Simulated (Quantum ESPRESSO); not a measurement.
## Magnetic state of AlCr2 from several starts

Aim: find out which collinear order of AlCr2 costs least.

Calculated with Quantum ESPRESSO 7.5; PBEsol; plane waves with GBRV 1.5 PBEsol potentials, no spin-orbit coupling.

**1. Starting point**

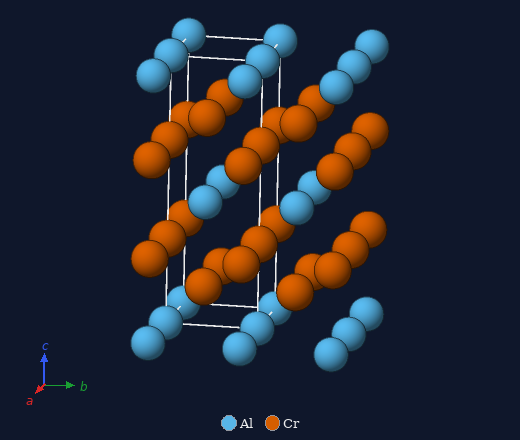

The starting structure, seen slightly off an axis (aluminium blue, chromium orange). 2×2×1 cells are drawn. This picture shows the conventional cell, with its axes. Some periodic images of atoms are drawn too.

The cell comes from Materials Project 2023-11-01, a database of computed structures, and need not be the stable phase.

**2. Run 1 (ferro ++)**

The signs are those of the starting moments on the seeded atoms, the atoms that are given a moment.

pw.in

```
&CONTROL
  calculation = 'scf'
  prefix = 'pwscf'
  outdir = './tmp'
  pseudo_dir = './pseudo'
  disk_io = 'nowf'
/
&SYSTEM
  ibrav = 0
  celldm(1) = 8
  nat = 3
  ntyp = 2
  ecutwfc = 40
  ecutrho = 280
  nbnd = 26
  occupations = 'smearing'
  smearing = 'fd'
  degauss = 0.00734986
  nspin = 2
  starting_magnetization(1) = 0
  starting_magnetization(2) = 0.1786
/
&ELECTRONS
  conv_thr = 6d-09
  electron_maxstep = 150
  mixing_beta = 0.3
/
ATOMIC_SPECIES
Al     26.9815 al_pbesol_v1.uspp.F.UPF
Cr     51.9961 cr_pbesol_v1.5.uspp.F.UPF
CELL_PARAMETERS alat
  -0.3461481422970    0.3461481422970    1.0187613359333
   0.3461481422970   -0.3461481422970    1.0187613359333
   0.3461481422970    0.3461481422970   -1.0187613359333
ATOMIC_POSITIONS crystal
Al      0.0000000000    0.0000000000    0.0000000000
Cr      0.3154927300    0.3154927300    0.0000000000
Cr      0.6845072700    0.6845072700    0.0000000000
K_POINTS automatic
16 16 16 0 0 0
```

The run is started by

```bash
> OMP_NUM_THREADS=1 mpirun -n 4 pw.x -nk 4 -in pw.in > pw.out
```

Log:

```text
Program PWSCF v.7.5 starts

     Message from routine setup:
     using ibrav=0 with symmetry is DISCOURAGED, use correct ibrav instead

     K-points division:     npool     =       4
     Subspace diagonalization in iterative solution of the eigenvalue problem:

     G-vector sticks info
     --------------------
     sticks:   dense  smooth     PW     G-vecs:    dense   smooth      PW
     Sum        1419     811    321                19719     8529    2105

     Using Slab Decomposition

     bravais-lattice index     =            0
     lattice parameter (alat)  =       8.0000  a.u.
     unit-cell volume          =     249.9922 (a.u.)^3
     number of atoms/cell      =            3
     number of atomic types    =            2
     number of electrons       =        31.00
     number of Kohn-Sham states=           26
     kinetic-energy cutoff     =      40.0000  Ry
     charge density cutoff     =     280.0000  Ry
     scf convergence threshold =      6.0E-09
     mixing beta               =       0.3000
     number of iterations used =            8  plain     mixing
     Exchange-correlation= SLA  PW   PSX  PSC
                           (   1   4  10   8   0   0   0)

     celldm(1)=   8.000000  celldm(2)=   0.000000  celldm(3)=   0.000000
     celldm(4)=   0.000000  celldm(5)=   0.000000  celldm(6)=   0.000000

     crystal axes: (cart. coord. in units of alat)
               a(1) = (  -0.346148   0.346148   1.018761 )
               a(2) = (   0.346148  -0.346148   1.018761 )
               a(3) = (   0.346148   0.346148  -1.018761 )

     reciprocal axes: (cart. coord. in units 2 pi/alat)
               b(1) = (  0.000000  1.444468  0.490792 )
               b(2) = (  1.444468  0.000000  0.490792 )
               b(3) = (  1.444468  1.444468  0.000000 )

     PseudoPot. # 1 for Al read from file:
     al_pbesol_v1.uspp.F.UPF
     Pseudo is Ultrasoft + core correction, Zval =  3.0
     Generated by new atomic code, or converted to UPF format
     Using radial grid of  893 points,  3 beta functions with:
                l(1) =   0
                l(2) =   1
                l(3) =   2
     Q(r) pseudized with  8 coefficients,  rinner =    0.900   0.900   0.900
                                                       0.900   0.900

     PseudoPot. # 2 for Cr read from file:
     cr_pbesol_v1.5.uspp.F.UPF
     Pseudo is Ultrasoft + core correction, Zval = 14.0
     Generated by new atomic code, or converted to UPF format
     Using radial grid of  857 points,  6 beta functions with:
                l(1) =   0
                l(2) =   0
                l(3) =   1
                l(4) =   1
                l(5) =   2
                l(6) =   2
     Q(r) pseudized with  8 coefficients,  rinner =    0.950   0.950   0.950
                                                       0.950   0.950

     atomic species   valence    mass     pseudopotential
     Al                3.00    26.98150     Al( 1.00)
     Cr               14.00    51.99610     Cr( 1.00)

     Starting magnetic structure
     atomic species   magnetization
     Al              0.000
     Cr              0.179

     16 Sym. Ops., with inversion, found

   Cartesian axes

     site n.     atom                  positions (alat units)
         1        Al     tau(   1) = (   0.0000000   0.0000000   0.0000000  )
         2        Cr     tau(   2) = (   0.0000000   0.0000000   0.6428236  )
         3        Cr     tau(   3) = (   0.0000000   0.0000000   1.3946991  )

     number of k points=   349  Fermi-Dirac smearing, width (Ry)=  0.0073

     Number of k-points >= 100: set verbosity='high' to print them.

     Dense  grid:    19719 G-vectors     FFT dimensions: (  50,  50,  50)

     Smooth grid:     8529 G-vectors     FFT dimensions: (  40,  40,  40)

     Check: negative core charge=   -0.000007
     Generating pointlists ...
     new r_m :   0.2546 (alat units)  2.0368 (a.u.) for type    1
     new r_m :   0.2300 (alat units)  1.8399 (a.u.) for type    2

     Initial potential from superposition of free atoms

     starting charge      28.9976, renormalised to      31.0000

     negative rho (up, down):  4.013E-04 2.777E-04
     Starting wfcs are   24 randomized atomic wfcs +    2 random wfcs

     Self-consistent Calculation

     iteration #  1     ecut=    40.00 Ry     beta= 0.30
     Davidson diagonalization with overlap
     ethr =  1.00E-02,  avg # of iterations =  5.7

     negative rho (up, down):  7.765E-04 1.275E-03

     total energy              =    -356.18967677 Ry
     estimated scf accuracy    <       5.70474266 Ry

     total magnetization       =     1.22 Bohr mag/cell
     absolute magnetization    =     1.35 Bohr mag/cell

     iteration #  2     ecut=    40.00 Ry     beta= 0.30
     Davidson diagonalization with overlap
     ethr =  1.00E-02,  avg # of iterations =  2.1

     negative rho (up, down):  3.695E-04 1.337E-03

     total energy              =    -357.29613500 Ry
     estimated scf accuracy    <       0.86767344 Ry

     total magnetization       =     2.09 Bohr mag/cell
     absolute magnetization    =     2.21 Bohr mag/cell

     iteration #  3     ecut=    40.00 Ry     beta= 0.30
     Davidson diagonalization with overlap
     ethr =  2.80E-03,  avg # of iterations =  1.3

     negative rho (up, down):  2.510E-04 1.684E-03

     total energy              =    -357.43366733 Ry
     estimated scf accuracy    <       0.09379314 Ry

     total magnetization       =     1.44 Bohr mag/cell
     absolute magnetization    =     1.61 Bohr mag/cell

     [... further iterations left out ...]

     iteration # 11     ecut=    40.00 Ry     beta= 0.30
     Davidson diagonalization with overlap
     ethr =  3.42E-08,  avg # of iterations =  2.3

     negative rho (up, down):  3.487E-04 3.505E-04

     total energy              =    -357.47390300 Ry
     estimated scf accuracy    <       0.00000086 Ry

     total magnetization       =    -0.00 Bohr mag/cell
     absolute magnetization    =     0.00 Bohr mag/cell

     iteration # 12     ecut=    40.00 Ry     beta= 0.30
     Davidson diagonalization with overlap
     ethr =  2.78E-09,  avg # of iterations =  2.0

     negative rho (up, down):  3.491E-04 3.498E-04

     total energy              =    -357.47390478 Ry
     estimated scf accuracy    <       0.00000040 Ry

     total magnetization       =     0.01 Bohr mag/cell
     absolute magnetization    =     0.01 Bohr mag/cell

     iteration # 13     ecut=    40.00 Ry     beta= 0.30
     Davidson diagonalization with overlap
     ethr =  1.29E-09,  avg # of iterations =  2.0

     negative rho (up, down):  3.495E-04 3.493E-04

     total energy              =    -357.47390531 Ry
     estimated scf accuracy    <       0.00000003 Ry

     total magnetization       =     0.00 Bohr mag/cell
     absolute magnetization    =     0.00 Bohr mag/cell

     iteration # 14     ecut=    40.00 Ry     beta= 0.30
     Davidson diagonalization with overlap
     ethr =  1.09E-10,  avg # of iterations =  2.4

     negative rho (up, down):  3.495E-04 3.493E-04

     Magnetic moment per site  (integrated on atomic sphere of radius R)
     atom   1 (R=0.255)  charge=  1.5052  magn=  0.0001
     atom   2 (R=0.230)  charge= 11.9932  magn= -0.0002
     atom   3 (R=0.230)  charge= 11.9932  magn= -0.0002

     End of self-consistent calculation

     Number of k-points >= 100: set verbosity='high' to print the bands.

     the Fermi energy is    15.3323 ev

!    total energy              =    -357.47390545 Ry
     estimated scf accuracy    <          3.7E-09 Ry
     smearing contrib. (-TS)   =      -0.00601212 Ry
     internal energy E=F+TS    =    -357.46789333 Ry

     The total energy is F=E-TS. E is the sum of the following terms:
     one-electron contribution =    -190.20752351 Ry
     hartree contribution      =     109.60087954 Ry
     xc contribution           =     -48.85883639 Ry
     ewald contribution        =    -228.00241297 Ry

     total magnetization       =    -0.00 Bohr mag/cell
     absolute magnetization    =     0.00 Bohr mag/cell

     convergence has been achieved in  14 iterations

=------------------------------------------------------------------------------=
   JOB DONE.
=------------------------------------------------------------------------------=
```

The job ended after 6 min (4 MPI ranks of Arm Neoverse V2, shared host; peak memory 0.64 GiB).

Spin moment in the atom's sphere by atom:

```
atom  spin moment in the atom's sphere (μB)
 Al1                                 0.0001
 Cr2                                -0.0002
 Cr3                                -0.0002
```

Numbers from this step:

* smearing term TS: 0.08180 eV
* magnetization: 0 μB
* absolute magnetization: 0 μB
* final state: non-magnetic

**3. Start 2: antiferro +−**

Edit pw.in of step 2 so:

```diff
@@ -11,6 +11,6 @@
   nat = 3
-  ntyp = 2
+  ntyp = 3
   ecutwfc = 40
   ecutrho = 280
-  nbnd = 26
+  nbnd = 23
   occupations = 'smearing'
@@ -21,2 +21,3 @@
   starting_magnetization(2) = 0.1786
+  starting_magnetization(3) = -0.1786
 /
@@ -29,3 +30,4 @@
 Al     26.9815 al_pbesol_v1.uspp.F.UPF
-Cr     51.9961 cr_pbesol_v1.5.uspp.F.UPF
+Cr1    51.9961 cr_pbesol_v1.5.uspp.F.UPF
+Cr2    51.9961 cr_pbesol_v1.5.uspp.F.UPF
 CELL_PARAMETERS alat
@@ -36,4 +38,4 @@
 Al      0.0000000000    0.0000000000    0.0000000000
-Cr      0.3154927300    0.3154927300    0.0000000000
-Cr      0.6845072700    0.6845072700    0.0000000000
+Cr1     0.3154927300    0.3154927300    0.0000000000
+Cr2     0.6845072700    0.6845072700    0.0000000000
 K_POINTS automatic
```

Log:

```text
[banner, memory and clock lines left out]
Program PWSCF v.7.5 starts

     Message from routine setup:
     using ibrav=0 with symmetry is DISCOURAGED, use correct ibrav instead

     bravais-lattice index     =            0
     lattice parameter (alat)  =       8.0000  a.u.
     unit-cell volume          =     249.9922 (a.u.)^3
     number of atoms/cell      =            3
     number of atomic types    =            3
     number of electrons       =        31.00
     number of Kohn-Sham states=           23
     kinetic-energy cutoff     =      40.0000  Ry
     charge density cutoff     =     280.0000  Ry
     scf convergence threshold =      6.0E-09
     mixing beta               =       0.3000
     number of iterations used =            8  plain     mixing
     Exchange-correlation= SLA  PW   PSX  PSC
                           (   1   4  10   8   0   0   0)

     celldm(1)=   8.000000  celldm(2)=   0.000000  celldm(3)=   0.000000
     celldm(4)=   0.000000  celldm(5)=   0.000000  celldm(6)=   0.000000

     crystal axes: (cart. coord. in units of alat)
               a(1) = (  -0.346148   0.346148   1.018761 )
               a(2) = (   0.346148  -0.346148   1.018761 )
               a(3) = (   0.346148   0.346148  -1.018761 )

     reciprocal axes: (cart. coord. in units 2 pi/alat)
               b(1) = (  0.000000  1.444468  0.490792 )
               b(2) = (  1.444468  0.000000  0.490792 )
               b(3) = (  1.444468  1.444468  0.000000 )

     PseudoPot. # 1 for Al read from file:
     al_pbesol_v1.uspp.F.UPF
     Pseudo is Ultrasoft + core correction, Zval =  3.0

     PseudoPot. # 2 for Cr read from file:
     cr_pbesol_v1.5.uspp.F.UPF
     Pseudo is Ultrasoft + core correction, Zval = 14.0

     PseudoPot. # 3 for Cr read from file:
     cr_pbesol_v1.5.uspp.F.UPF
     Pseudo is Ultrasoft + core correction, Zval = 14.0

     atomic species   valence    mass     pseudopotential
     Al                3.00    26.98150     Al( 1.00)
     Cr1              14.00    51.99610     Cr( 1.00)
     Cr2              14.00    51.99610     Cr( 1.00)

     Starting magnetic structure
     atomic species   magnetization
     Al              0.000
     Cr1             0.179
     Cr2            -0.179

      8 Sym. Ops. (no inversion) found

   Cartesian axes

     site n.     atom                  positions (alat units)
         1        Al     tau(   1) = (   0.0000000   0.0000000   0.0000000  )
         2        Cr1    tau(   2) = (   0.0000000   0.0000000   0.6428236  )
         3        Cr2    tau(   3) = (   0.0000000   0.0000000   1.3946991  )

     number of k points=   349  Fermi-Dirac smearing, width (Ry)=  0.0073

     Number of k-points >= 100: set verbosity='high' to print them.

     Dense  grid:    19719 G-vectors     FFT dimensions: (  50,  50,  50)

     Smooth grid:     8529 G-vectors     FFT dimensions: (  40,  40,  40)

     Check: negative core charge=   -0.000007
     Generating pointlists ...
     new r_m :   0.2546 (alat units)  2.0368 (a.u.) for type    1
     new r_m :   0.2300 (alat units)  1.8399 (a.u.) for type    2
     new r_m :   0.2300 (alat units)  1.8399 (a.u.) for type    3

     Initial potential from superposition of free atoms

     starting charge      28.9976, renormalised to      31.0000

     negative rho (up, down):  3.395E-04 3.395E-04
     Starting wfcs are   24 randomized atomic wfcs

     Self-consistent Calculation

     iteration #  1     ecut=    40.00 Ry     beta= 0.30
     Davidson diagonalization with overlap
     ethr =  1.00E-02,  avg # of iterations =  5.1

     negative rho (up, down):  1.016E-03 1.016E-03

     total energy              =    -356.30689458 Ry
     estimated scf accuracy    <       5.42678519 Ry

     total magnetization       =    -0.00 Bohr mag/cell
     absolute magnetization    =     1.68 Bohr mag/cell

     iteration #  2     ecut=    40.00 Ry     beta= 0.30
     Davidson diagonalization with overlap
     ethr =  1.00E-02,  avg # of iterations =  2.8

     negative rho (up, down):  1.028E-03 1.028E-03

     total energy              =    -357.36751402 Ry
     estimated scf accuracy    <       0.62693231 Ry

     total magnetization       =    -0.00 Bohr mag/cell
     absolute magnetization    =     3.23 Bohr mag/cell

     [... further iterations left out ...]

     iteration # 18     ecut=    40.00 Ry     beta= 0.30
     Davidson diagonalization with overlap
     ethr =  2.61E-10,  avg # of iterations =  3.6

     negative rho (up, down):  3.494E-04 3.494E-04

     total energy              =    -357.47390541 Ry
     estimated scf accuracy    <       0.00000001 Ry

     total magnetization       =     0.00 Bohr mag/cell
     absolute magnetization    =     0.00 Bohr mag/cell

     iteration # 19     ecut=    40.00 Ry     beta= 0.30
     Davidson diagonalization with overlap
     ethr =  3.96E-11,  avg # of iterations =  2.2

     negative rho (up, down):  3.494E-04 3.494E-04

     Magnetic moment per site  (integrated on atomic sphere of radius R)
     atom   1 (R=0.255)  charge=  1.5052  magn= -0.0000
     atom   2 (R=0.230)  charge= 11.9932  magn= -0.0004
     atom   3 (R=0.230)  charge= 11.9932  magn=  0.0004

     End of self-consistent calculation

     Number of k-points >= 100: set verbosity='high' to print the bands.

     the Fermi energy is    15.3323 ev

!    total energy              =    -357.47390545 Ry
     estimated scf accuracy    <          1.4E-09 Ry
     smearing contrib. (-TS)   =      -0.00601214 Ry
     internal energy E=F+TS    =    -357.46789331 Ry

     The total energy is F=E-TS. E is the sum of the following terms:
     one-electron contribution =    -190.20787158 Ry
     hartree contribution      =     109.60129467 Ry
     xc contribution           =     -48.85890343 Ry
     ewald contribution        =    -228.00241297 Ry

     total magnetization       =     0.00 Bohr mag/cell
     absolute magnetization    =     0.00 Bohr mag/cell

     convergence has been achieved in  19 iterations
```

Run time: 4.6 min. Hardware: 4 MPI ranks; peak memory 0.61 GiB.

Spin moment in the atom's sphere by atom:

```
atom  spin moment in the atom's sphere (μB)
 Al1                                 0.0000
 Cr2                                -0.0004
 Cr3                                 0.0004
```

Read from the output:

```
smearing term TS       : 0.08180 eV
magnetization          : 0 μB
absolute magnetization : 0 μB
final state            : non-magnetic
```

**4. Energies of the orders**

An order is kept where moments of 0.15 μB or more survive with the typed signs; meshes match where a doubled cell samples the same k points as the first cell.

Orders:

```
       start   final state  typed order kept  energy over the lowest (meV a seeded atom)  largest site moment (μB)  net moment (μB a cell of the first run)  mesh matched  CPU time (s)
    ferro ++  non-magnetic                no                                           0                         0                                        0           yes         919.1
antiferro +-  non-magnetic                no                                           0                         0                                        0           yes          1091
```

**5. Results**

```
lowest state found  : non-magnetic (from ferro ++ and antiferro +-)
largest site moment : 0 μB
```

**Reading.** The lowest state carries no moment, and no start kept one. Only these 2 starts were compared; other wavevectors, canted and longer-period orders were not. Energies are free energies at an electronic temperature of 1160 K, which lowers moments and differences where the moments are itinerant.

[Logs and program files are shortened in this print: banners, set-up blocks, solver, clock and traceback lines can be left out without a mark of their own.]

[Logs are printed without paths, hosts, clocks, repeated set-up lines and the standing remarks that a program may print on its own settings, such as how far it seeks lower states.]

[Hosts, paths, dates, database ids (printed as entryN), source tags and the programs' standing remarks are cut or masked in the printed files.]

[Where a cell is said to come from a database of computed structures, the database is the Materials Project.]
